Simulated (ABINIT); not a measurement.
# The crystal structure of BaS

BaS, cubic, space group Fm3̄m (No. 225); a = 6.285 Å. The picture shows the structure after relaxing cell and atoms with LDA in ABINIT.

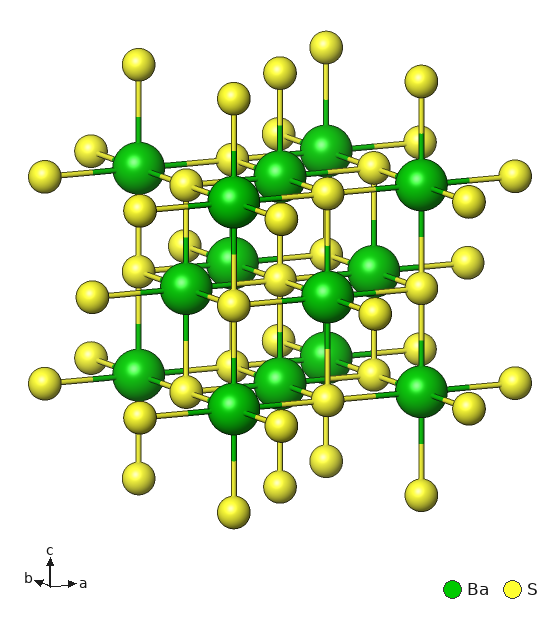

Atoms beyond the cell are drawn where they complete the neighbours of those inside.

**By how many S atoms is Ba surrounded, and in which shape?** Six S, at the corners of a regular octahedron, 3.14 Å away.

**And seen from S: to which atoms is it bound?** To six Ba.

**Which formula do these two numbers give?** Each Ba has 6 bonds to S and each S has 6 to Ba, so there is 6/6 = 1 S for each Ba: BaS.

Run time: 36 s on 4 MPI ranks of Arm Neoverse N1, shared host (ABINIT, relax cell and atoms, LDA, BaS, 2 atoms, k-mesh 6×6×6, cutoff 28.5 Ha).
